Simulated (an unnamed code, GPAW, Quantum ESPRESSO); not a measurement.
# The (001) face of ZrSnTe (12-atom slab): surface electronic structure, part 6 of 9

Aim: the bands that angle-resolved photoemission would see on the (001) face of ZrSnTe (12-atom slab), and the vacuum level.

What experiments report for this system:
- Band energy, binding energy of the turning point of the alpha2 band along Gamma-X, below Fermi level: 80 meV (ARPES; flux-grown single crystal cleaved in situ, Zr and Te terminated (001) surface; surface-derived band, mainly from the top unit cell; compare with a slab calculation, not bulk). “Emergence of topological bands on the surface of ZrSnTe crystal”, 2016, arxiv:1601.07294.

unnamed code, Quantum ESPRESSO 7.5 and GPAW 26.7.0; DFT, LDA, plane-wave PAW, default files, scalar-relativistic (the session's first sound run).

So far, work function, upper face (eV): step 3 (relaxing the atoms, LDA) 4.79; step 4 (bands by layer, LDA) 4.80; step 5 (with spin–orbit coupling, LDA spin-orbit) 4.78; step 8 (Quantum ESPRESSO: planar potential) 4.82.

## 10. Quantum ESPRESSO: bands

Level of this step: DFT, LDA, plane waves, ultrasoft GBRV pseudopotentials, scalar-relativistic (Quantum ESPRESSO).

The bands are solved at chosen points on the fixed potential, and their plane-wave coefficients give each state's share by layer.

bands.in reads:

```
&control
  calculation = 'bands'
  prefix = 'pes'
  outdir = './tmp'
  pseudo_dir = './pp'
  verbosity = 'high'
/
&system
  ibrav = 0
  nat = 12
  ntyp = 3
  ecutwfc = 40.0
  ecutrho = 200.0
  occupations = 'smearing'
  nbnd = 81
  smearing = 'fd'
  degauss = 0.00367
/
&electrons
  conv_thr = 7.2e-08
  mixing_beta = 0.3
  electron_maxstep = 120
  mixing_mode = 'local-TF'
  diago_full_acc = .true.
/
ATOMIC_SPECIES
Te 127.6000 te_lda_v1.uspp.F.UPF
Zr 91.2240 zr_lda_v1.uspp.F.UPF
Sn 118.7100 sn_lda_v1.4.uspp.F.UPF
CELL_PARAMETERS angstrom
 4.097079260 0.000000000 0.000000000
 0.000000000 4.097079260 0.000000000
 0.000000000 0.000000000 31.473378870
ATOMIC_POSITIONS crystal
Te 1.000000000 0.500000000 0.742364237
Zr 0.500000000 1.000000000 0.708712667
Sn 0.500000000 0.500000000 0.637697396
Sn 1.000000000 1.000000000 0.637697396
Zr 1.000000000 0.500000000 0.566001049
Te 0.500000000 1.000000000 0.533334430
Te 1.000000000 0.500000000 0.466665570
Zr 0.500000000 1.000000000 0.433998951
Sn 0.500000000 0.500000000 0.362302604
Sn 1.000000000 1.000000000 0.362302604
Zr 1.000000000 0.500000000 0.291287333
Te 0.500000000 1.000000000 0.257635763
K_POINTS crystal
34
 0.50000000 0.50000000 0.00000000 1
 0.46428571 0.46428571 0.00000000 1
 0.42857143 0.42857143 0.00000000 1
 0.39285714 0.39285714 0.00000000 1
 0.35714286 0.35714286 0.00000000 1
 0.32142857 0.32142857 0.00000000 1
 ! [... 26 more points ...]
 0.50000000 0.40000000 0.00000000 1
 0.50000000 0.45000000 0.00000000 1
```

Command:

```sh
$ OMP_NUM_THREADS=1 mpirun -n 4 pw.x -nk 4 -in bands.in > bands.out
```

What it wrote:

```text
[banner, memory and clock lines left out]
Program PWSCF v.7.5 starts

          URL

     Atomic positions and unit cell read from directory:
     ./tmp/pes.save/

     Message from routine setup:
     using ibrav=0 with symmetry is DISCOURAGED, use correct ibrav instead

     G-vector sticks info

     bravais-lattice index     =            0
     lattice parameter (alat)  =       7.7424  a.u.
     unit-cell volume          =    3565.2394 (a.u.)^3
     number of atoms/cell      =           12
     number of atomic types    =            3
     number of electrons       =       128.00
     number of Kohn-Sham states=           81
     kinetic-energy cutoff     =      40.0000  Ry
     charge density cutoff     =     200.0000  Ry
     Exchange-correlation=  SLA  PZ   NOGX NOGC
                           (   1   1   0   0   0   0   0)

     celldm(1)=   7.742358  celldm(2)=   0.000000  celldm(3)=   0.000000
     celldm(4)=   0.000000  celldm(5)=   0.000000  celldm(6)=   0.000000

     crystal axes: (cart. coord. in units of alat)
               a(1) = (   1.000000   0.000000   0.000000 )
               a(2) = (   0.000000   1.000000   0.000000 )
               a(3) = (   0.000000   0.000000   7.681906 )

     reciprocal axes: (cart. coord. in units 2 pi/alat)
               b(1) = (  1.000000  0.000000  0.000000 )
               b(2) = (  0.000000  1.000000  0.000000 )
               b(3) = (  0.000000  0.000000  0.130176 )

     PseudoPot. # 1 for Te read from file:
     ./pp/te_lda_v1.uspp.F.UPF
     Pseudo is Ultrasoft + core correction, Zval =  6.0
     Generated by new atomic code, or converted to UPF format
     Using radial grid of  891 points,  5 beta functions with:
                l(1) =   0
                l(2) =   0
                l(3) =   1
                l(4) =   1
                l(5) =   2
     Q(r) pseudized with  6 coefficients,  rinner =    1.800   1.800   1.800
                                                       1.800   1.800

     PseudoPot. # 2 for Zr read from file:
     ./pp/zr_lda_v1.uspp.F.UPF
     Pseudo is Ultrasoft + core correction, Zval = 12.0
     Generated by new atomic code, or converted to UPF format
     Using radial grid of  887 points,  6 beta functions with:
                l(1) =   0
                l(2) =   0
                l(3) =   1
                l(4) =   1
                l(5) =   2
                l(6) =   2
     Q(r) pseudized with  6 coefficients,  rinner =    1.200   1.200   1.200
                                                       1.200   1.200

     PseudoPot. # 3 for Sn read from file:
     ./pp/sn_lda_v1.4.uspp.F.UPF
     Pseudo is Ultrasoft + core correction, Zval = 14.0
     Generated by new atomic code, or converted to UPF format
     Using radial grid of  891 points,  6 beta functions with:
                l(1) =   0
                l(2) =   0
                l(3) =   1
                l(4) =   1
                l(5) =   2
                l(6) =   2
     Q(r) pseudized with  8 coefficients,  rinner =    1.350   1.350   1.350
                                                       1.350   1.350

     atomic species   valence    mass     pseudopotential
     Te                6.00   127.60000     Te( 1.00)
     Zr               12.00    91.22400     Zr( 1.00)
     Sn               14.00   118.71000     Sn( 1.00)

     16 Sym. Ops., with inversion, found ( 8 have fractional translation)

                                    s                        frac. trans.

      isym =  1     identity

 cryst.   s( 1) = (     1          0          0      )
                  (     0          1          0      )
                  (     0          0          1      )

 cart.    s( 1) = (  1.0000000  0.0000000  0.0000000 )
                  (  0.0000000  1.0000000  0.0000000 )
                  (  0.0000000  0.0000000  1.0000000 )

      isym =  2     180 deg rotation - cart. axis [0,0,1]

 cryst.   s( 2) = (    -1          0          0      )
                  (     0         -1          0      )
                  (     0          0          1      )

 cart.    s( 2) = ( -1.0000000  0.0000000  0.0000000 )
                  (  0.0000000 -1.0000000  0.0000000 )
                  (  0.0000000  0.0000000  1.0000000 )

      isym =  3     180 deg rotation - cart. axis [0,1,0]

 cryst.   s( 3) = (    -1          0          0      )    f =(  0.5000000 )
                  (     0          1          0      )       ( -0.5000000 )
                  (     0          0         -1      )       (  0.0000000 )

 cart.    s( 3) = ( -1.0000000  0.0000000  0.0000000 )    f =(  0.5000000 )
                  (  0.0000000  1.0000000  0.0000000 )       ( -0.5000000 )
                  (  0.0000000  0.0000000 -1.0000000 )       (  0.0000000 )

      isym =  4     180 deg rotation - cart. axis [1,0,0]

 cryst.   s( 4) = (     1          0          0      )    f =(  0.5000000 )
                  (     0         -1          0      )       (  0.5000000 )
                  (     0          0         -1      )       (  0.0000000 )

 cart.    s( 4) = (  1.0000000  0.0000000  0.0000000 )    f =(  0.5000000 )
                  (  0.0000000 -1.0000000  0.0000000 )       (  0.5000000 )
                  (  0.0000000  0.0000000 -1.0000000 )       (  0.0000000 )

      isym =  5     180 deg rotation - cart. axis [1,1,0]

 cryst.   s( 5) = (     0          1          0      )
                  (     1          0          0      )
                  (     0          0         -1      )

 cart.    s( 5) = (  0.0000000  1.0000000  0.0000000 )
                  (  1.0000000  0.0000000  0.0000000 )
                  (  0.0000000  0.0000000 -1.0000000 )

      isym =  6     180 deg rotation - cart. axis [1,-1,0]

 cryst.   s( 6) = (     0         -1          0      )
                  (    -1          0          0      )
                  (     0          0         -1      )

 cart.    s( 6) = (  0.0000000 -1.0000000  0.0000000 )
                  ( -1.0000000  0.0000000  0.0000000 )
                  (  0.0000000  0.0000000 -1.0000000 )

      isym =  7      90 deg rotation - cart. axis [0,0,-1]

 cryst.   s( 7) = (     0         -1          0      )    f =(  0.5000000 )
                  (     1          0          0      )       (  0.5000000 )
                  (     0          0          1      )       (  0.0000000 )

 cart.    s( 7) = (  0.0000000  1.0000000  0.0000000 )    f =(  0.5000000 )
                  ( -1.0000000  0.0000000  0.0000000 )       (  0.5000000 )
                  (  0.0000000  0.0000000  1.0000000 )       (  0.0000000 )

      isym =  8      90 deg rotation - cart. axis [0,0,1]

 cryst.   s( 8) = (     0          1          0      )    f =(  0.5000000 )
[...]
k(    1) = (   0.5000000   0.5000000   0.0000000), wk =   0.0588235
        k(    2) = (   0.4642857   0.4642857   0.0000000), wk =   0.0588235
        k(    3) = (   0.4285714   0.4285714   0.0000000), wk =   0.0588235
        k(    4) = (   0.3928571   0.3928571   0.0000000), wk =   0.0588235
        k(    5) = (   0.3571429   0.3571429   0.0000000), wk =   0.0588235
        k(    6) = (   0.3214286   0.3214286   0.0000000), wk =   0.0588235
        k(    7) = (   0.2857143   0.2857143   0.0000000), wk =   0.0588235
        k(    8) = (   0.2500000   0.2500000   0.0000000), wk =   0.0588235
        k(    9) = (   0.2142857   0.2142857   0.0000000), wk =   0.0588235
        k(   10) = (   0.1785714   0.1785714   0.0000000), wk =   0.0588235
        k(   11) = (   0.1428571   0.1428571   0.0000000), wk =   0.0588235
        k(   12) = (   0.1071429   0.1071429   0.0000000), wk =   0.0588235
        k(   13) = (   0.0714286   0.0714286   0.0000000), wk =   0.0588235
        k(   14) = (   0.0357143   0.0357143   0.0000000), wk =   0.0588235
        k(   15) = (   0.0000000   0.0000000   0.0000000), wk =   0.0588235
        k(   16) = (   0.0500000   0.0000000   0.0000000), wk =   0.0588235
[...]
cryst. coord.
[...]
k(   27) = (   0.5000000   0.1000000   0.0000000), wk =   0.0588235
        k(   28) = (   0.5000000   0.1500000   0.0000000), wk =   0.0588235
        k(   29) = (   0.5000000   0.2000000   0.0000000), wk =   0.0588235
        k(   30) = (   0.5000000   0.2500000   0.0000000), wk =   0.0588235
        k(   31) = (   0.5000000   0.3000000   0.0000000), wk =   0.0588235
        k(   32) = (   0.5000000   0.3500000   0.0000000), wk =   0.0588235
        k(   33) = (   0.5000000   0.4000000   0.0000000), wk =   0.0588235
        k(   34) = (   0.5000000   0.4500000   0.0000000), wk =   0.0588235

     Dense  grid:   170367 G-vectors     FFT dimensions: (  36,  36, 270)

     Smooth grid:   121863 G-vectors     FFT dimensions: (  32,  32, 240)

     The potential is recalculated from file :
     ./tmp/pes.save/charge-density

     negative rho (up, down):  2.488E-01 0.000E+00
     Starting wfcs are  104 randomized atomic wfcs

     Band Structure Calculation
     Davidson diagonalization with overlap

     Computing kpt #:     1  of     9 on this pool

     Computing kpt #:     2  of     9 on this pool

     Computing kpt #:     3  of     9 on this pool
     c_bands:  1 eigenvalues not converged

     Computing kpt #:     4  of     9 on this pool

     Computing kpt #:     5  of     9 on this pool

     Computing kpt #:     6  of     9 on this pool

     Computing kpt #:     7  of     9 on this pool

     Computing kpt #:     8  of     9 on this pool

     Computing kpt #:     9  of     9 on this pool

     ethr =  5.62E-11,  avg # of iterations = 83.0

     End of band structure calculation

          k = 0.5000 0.5000 0.0000 ( 15168 PWs)   bands (ev):

   -45.2160 -45.2160 -45.1617 -45.1617 -23.3067 -23.3067 -23.3067 -23.3067
   -23.2943 -23.2943 -23.2923 -23.2923 -23.2760 -23.2760 -23.1871 -23.1871
   -17.0614 -17.0614 -17.0614 -17.0614 -16.8713 -16.8713 -16.8687 -16.8687
   -16.8189 -16.8189 -16.8189 -16.8189 -16.6440 -16.6440 -16.6419 -16.6419
   -16.5646 -16.5646 -16.5645 -16.5645  -7.0159  -7.0159  -6.4029  -6.4029
    -2.7048  -2.7048  -2.7041  -2.7041  -0.9164  -0.9164  -0.8100  -0.8100
    -0.6017  -0.6017   0.6956   0.6956   0.6968   0.6968   1.2910   1.2910
     1.4613   1.4613   2.4505   2.4505   2.4953   2.4953   2.5504   2.5504
     5.5829   5.5829   6.1734   6.1734   6.1949   6.1949   6.2366   6.2366
     6.3532   6.3532   6.6121   6.6121   7.1408   7.1408   7.2406   7.2406
     7.3636

          k = 0.4643 0.4643 0.0000 ( 15213 PWs)   bands (ev):

   -45.2160 -45.2160 -45.1617 -45.1617 -23.3063 -23.3062 -23.3062 -23.3061
   -23.2939 -23.2938 -23.2919 -23.2917 -23.2761 -23.2761 -23.1873 -23.1872
   -17.0627 -17.0627 -17.0544 -17.0544 -16.8704 -16.8703 -16.8669 -16.8669
   -16.8220 -16.8220 -16.8168 -16.8168 -16.6459 -16.6459 -16.6428 -16.6428
   -16.5704 -16.5704 -16.5643 -16.5643  -7.0358  -7.0090  -6.4077  -6.4077
    -2.8826  -2.8718  -2.6848  -2.6840  -1.0067  -0.9009  -0.6849  -0.6287
[...]
7.3459

          k = 0.4286 0.4286 0.0000 ( 15203 PWs)   bands (ev):

[...]
7.3661

          k = 0.3929 0.3929 0.0000 ( 15225 PWs)   bands (ev):

[...]
7.4980

          k = 0.3571 0.3571 0.0000 ( 15233 PWs)   bands (ev):

[...]
7.5975

          k = 0.3214 0.3214 0.0000 ( 15211 PWs)   bands (ev):

[...]
7.4918

          k = 0.2857 0.2857 0.0000 ( 15213 PWs)   bands (ev):

[...]
7.3080

          k = 0.2500 0.2500 0.0000 ( 15237 PWs)   bands (ev):

[...]
7.1790

          k = 0.2143 0.2143 0.0000 ( 15211 PWs)   bands (ev):

[...]
7.3524

          k = 0.1786 0.1786 0.0000 ( 15181 PWs)   bands (ev):

[...]
7.7428

          k = 0.1429 0.1429 0.0000 ( 15167 PWs)   bands (ev):

[...]
7.9558

          k = 0.1071 0.1071 0.0000 ( 15199 PWs)   bands (ev):

[...]
7.7170

          k = 0.0714 0.0714 0.0000 ( 15195 PWs)   bands (ev):

[...]
7.5816

          k = 0.0357 0.0357 0.0000 ( 15183 PWs)   bands (ev):

[...]
7.5138

          k = 0.0000 0.0000 0.0000 ( 15183 PWs)   bands (ev):

[...]
7.4933

          k = 0.0500 0.0000 0.0000 ( 15195 PWs)   bands (ev):

[...]
7.4863

[...]
k = 0.5000 0.1000 0.0000 ( 15290 PWs)   bands (ev):

[...]
7.7575

          k = 0.5000 0.1500 0.0000 ( 15268 PWs)   bands (ev):

[...]
7.9420

          k = 0.5000 0.2000 0.0000 ( 15268 PWs)   bands (ev):

[...]
8.1534

          k = 0.5000 0.2500 0.0000 ( 15278 PWs)   bands (ev):

[...]
8.1627

          k = 0.5000 0.3000 0.0000 ( 15240 PWs)   bands (ev):

[...]
7.8438

          k = 0.5000 0.3500 0.0000 ( 15208 PWs)   bands (ev):

[...]
7.5236

          k = 0.5000 0.4000 0.0000 ( 15210 PWs)   bands (ev):

[...]
7.4204

          k = 0.5000 0.4500 0.0000 ( 15230 PWs)   bands (ev):

[...]
-17.0586 -17.0586 -17.0586 -17.0586 -16.8699 -16.8699 -16.8673 -16.8673
   -16.8194 -16.8194 -16.8194 -16.8194 -16.6454 -16.6454 -16.6433 -16.6433
   -16.5673 -16.5673 -16.5673 -16.5673  -7.0222  -7.0222  -6.4075  -6.4075
    -2.7871  -2.7871  -2.7804  -2.7804  -0.9472  -0.9472  -0.6484  -0.6484
    -0.4898  -0.4898   0.6668   0.6668   0.7278   0.7278   1.2389   1.2389
     1.5164   1.5164   2.3511   2.3511   2.5223   2.5223   2.6365   2.6365
     5.5855   5.5855   6.1563   6.1563   6.1836   6.1836   6.2241   6.2241
     6.3531   6.3531   6.6153   6.6153   7.1648   7.1648   7.2097   7.2097
     7.3836

     XML data file, pseudopotentials, collected wavefunctions

```

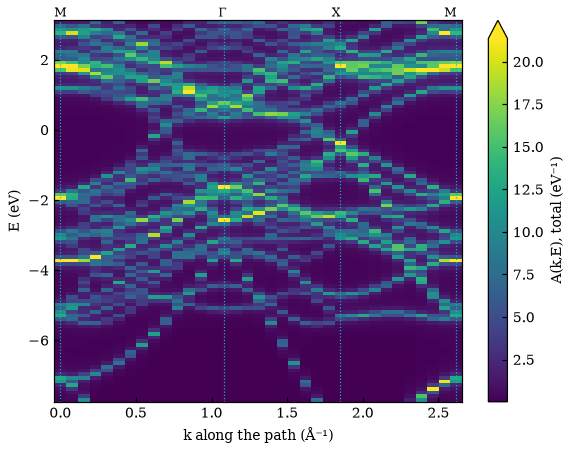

A(k,E), total over k along the path and E. Zero: Fermi level.

Peaks of A(k,E) at the labelled points: for each region the eleven nearest the zero at most, each over 6 % of that point's highest, and the highest may be left out; weight and spread sum the levels within three half widths or 0.3 eV, so near peaks share levels. Peaks of the spectral function, the first 40 of 96 rows:

```csv
point,weight on,E (eV),A (1/eV),weight near the peak,rms spread of levels (eV)
M,total,-3.72,25.68,4,0.001
M,total,-3.12,13.89,4,0.085
M,total,-2.96,13.94,4,0.085
M,total,-1.92,25.59,6,0.041
M,total,1.16,12.95,2,0
M,total,1.78,32.48,8,0.069
M,total,1.92,17.14,10,0.161
M,total,2.2,13.86,4,0.129
M,total,2.72,15.68,5,0.082
M,total,2.82,16.47,5,0.082
M,total,2.94,9.064,5,0.082
M,top,-7.12,1.163,0.182,0
M,top,-3.72,12.6,1.979,0.001
M,top,-1.92,7.306,1.441,0.032
M,top,1.16,4.299,0.672,0
M,top,1.82,7.326,1.956,0.061
M,top,1.94,6.866,2.172,0.112
M,top,2.2,1.735,1.139,0.101
M,top,2.72,3.17,1.191,0.089
M,top,2.82,3.62,1.191,0.089
M,top,2.94,2.907,1.191,0.089
M,middle,-5.34,12.17,2.15,0.034
M,middle,-3.12,9.164,2.986,0.085
M,middle,-2.96,11.28,2.986,0.085
M,middle,-1.88,2.196,0.501,0.046
M,middle,1.16,1.632,0.24,0
M,middle,1.76,13.76,2.343,0.03
M,middle,2.2,6.558,1.067,0.063
M,middle,2.72,3.819,0.975,0.062
M,middle,2.82,3.483,0.975,0.062
Γ,total,-1.8,11.13,7,0.099
Γ,total,-1.64,28.43,7,0.099
Γ,total,-1.06,13.29,2,0
Γ,total,-0.76,6.956,1,0
Γ,total,0.36,12.32,4,0.133
Γ,total,0.64,13.02,6,0.149
Γ,total,0.8,17.52,7,0.154
Γ,total,1.02,15.54,7,0.159
Γ,total,1.14,14.62,4,0.067
Γ,total,1.74,7.416,2,0.071
```

Levels are drawn here with a half width of 0.05 eV, so heights of A(k,E) don't compare between steps with other widths.

(Continued in part 7 of 9.)

[Logs are printed without paths, hosts, clocks, repeated set-up lines and the standing remarks that a program may print on its own settings, such as how far it seeks lower states.]

[Hosts, paths, dates, database ids (printed as entryN), source tags and the programs' standing remarks are cut or masked in the printed files.]

[Maps of the electrostatic potential energy from the unnamed code leave out the sawtooth potential of an applied field or a dipole correction, so their vacuum need not be flat; work functions include it.]
